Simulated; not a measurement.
# Phonons of Na₂WO₄

Na₂WO₄, cubic, space group Fd3̄m (No. 227); a = 9.109 Å. The phonons were computed with PBEsol by linear response on a 2 × 2 × 2 mesh of wavevectors (a plane-wave cutoff of 420 eV and 4 × 4 × 4 k-points), at the computed lattice constants. The density of states beside it is slightly smoothed.

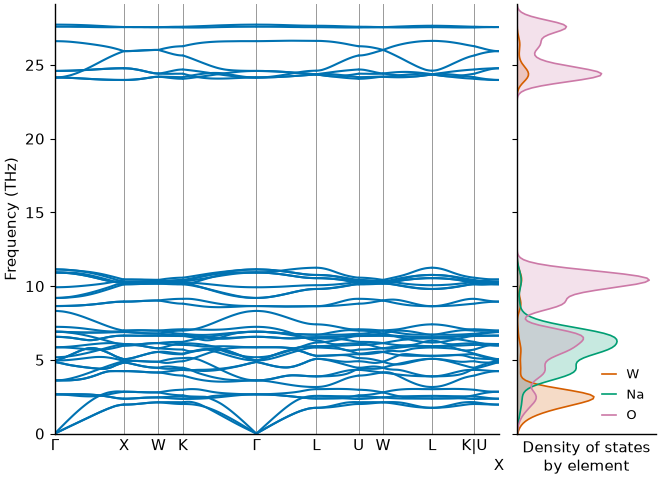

42 branches are drawn, three for each of the 14 atoms of the primitive cell. The highest frequency on these lines is 27.73 THz, at Γ. A gap from 11.25 to 23.98 THz parts the lower 34 branches from the upper 8. Half of the modes lie below 6.84 THz. The slopes of the acoustic branches next to Γ give speeds of sound towards X of 2.0 km/s for the two transverse waves and 4.3 km/s for the longitudinal one. Along Γ–X, for example, the two lowest branches coincide: they are the transverse acoustic pair, which reaches 1.97 THz at X. At 300 K the thermal energy kT corresponds to 6.25 THz; the harmonic heat capacity then reaches 79 % of the classical 3R per mole of atoms.

Cost of the run (DFPT phonons, PBEsol, Na2WO4, 14 atoms, k-mesh 4×4×4, cutoff 420 eV, q-mesh 2×2×2): 4.5 s of wall time on 1 × NVIDIA GB200 with 16 threads of Arm Neoverse V2, shared host.
